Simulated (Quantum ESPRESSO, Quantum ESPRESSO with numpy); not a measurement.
# BaTe: Seebeck coefficient, 300 K against p-type doping, fitted and tested on a withheld row

System: BaTe, 1 Ba and 1 Te in the cell, space group Pm-3m. Cell as run: a = 4.124, b = 4.124, c = 4.124 Å, angles 90.0, 90.0, 90.0°, 2 atoms. From the study “Band extrema and thermoelectric coefficients of BaTe”.

Method: DFT LDA, scalar-relativistic, plane waves, GBRV ultrasoft pseudopotentials (Quantum ESPRESSO 7.5). Settings shared by all rows: cutoff 40 Ry. Semilocal functionals usually give gaps that are too small, and light masses that are too light along with them. Spin–orbit coupling is left out, which can shift and split bands of the heavier elements.

Mean of the diagonal.

Results; the value marked ? is withheld:

```
p-type doping (cm⁻³)  Seebeck coefficient, 300 K (μV/K)
            1.000e17                              653.7
            1.000e18                                  ?
            3.000e18                              362.5
            1.000e19                              262.4
            3.000e19                              177.5
            1.000e20                              100.9
            3.000e20                               56.1
            1.000e21                               40.2
```

**Question.** Choose a law, fit it, and give the withheld Seebeck coefficient, 300 K (p-type doping = 1.000e18 cm⁻³).

**Law.** For a non-degenerate semiconductor the Seebeck coefficient moves by (k/e) ln 10 = 198 μV/K for each decade of carriers, a straight line in log10 n. Only rows with |S| over 200 μV/K (a picked bound, near the onset of degeneracy) and past any maximum of |S| are used. In symbols, S = c0 + c1 log10 n, with Seebeck coefficient, 300 K in μV/K.

**Fit.** Least squares on 3 rows: the means are 18.159 for log10 n and 426.2 for the value; the sums about the means are Sxx = 2.15169 and Sxy = -421.685. So c1 = Sxy/Sxx = -195.979 and c0 = 426.2 − c1 × 18.159 = 3984.98.

```
p-type doping (cm⁻³)  log10 n  computed     fit  computed − fit
            1.000e17       17     653.7  653.34            0.36
            3.000e18   18.477     362.5  363.88           -1.38
            1.000e19       19     262.4  261.38            1.02
```

The slope is -196 μV/K a decade, 99 % of the non-degenerate 198.

**Prediction.** At p-type doping = 1.000e18 cm⁻³, log10 n = 18, so the law predicts 457.36 μV/K. The computed value is 456.0 μV/K, 1.36 below the prediction (0.3 % of it). The row lies between fitted rows, so this is an interpolation.

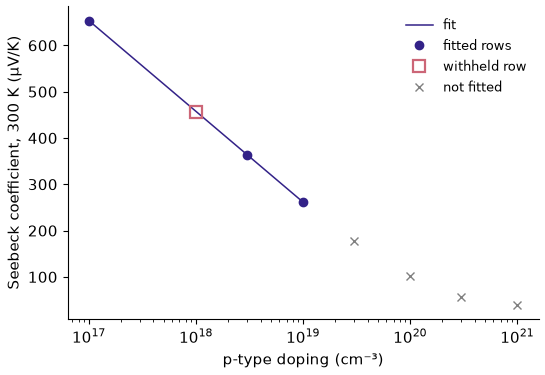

The rows, the fitted law and the withheld row.

Measured cost of this study's runs, whether or not they are used above (Quantum ESPRESSO's pw.x, LDA, BaTe, 2 atoms, cutoff 40 Ry), all on 4 MPI ranks of Intel Xeon Platinum 8488C (Sapphire Rapids), shared host:

| run | k-mesh | dense mesh | runs | wall time |
| --- | --- | --- | --- | --- |
| SCF | 4×4×4 | – | 1 | 4.8 s |
| cell relaxation | 6×6×6 | – | 1 | 33 s |
| SCF | 6×6×6 | – | 1 | 6.2 s |
| states at fixed density | 16×16×16 | 16×16×16 | 1 | 13 s |
| bands at fixed density | – | – | 2 | 5 to 16 s each |

Each time is that of one step. Some steps read the files of earlier runs, which need not all be listed here.

[Launcher and loader lines and one remark on files are left out of these logs.]

[Logs are printed without paths, hosts, clocks, repeated set-up lines and the standing remarks that a program may print on its own settings, such as how far it seeks lower states.]

[Hosts, paths, dates, database ids (printed as entryN), source tags and the programs' standing remarks are cut or masked in the printed files.]
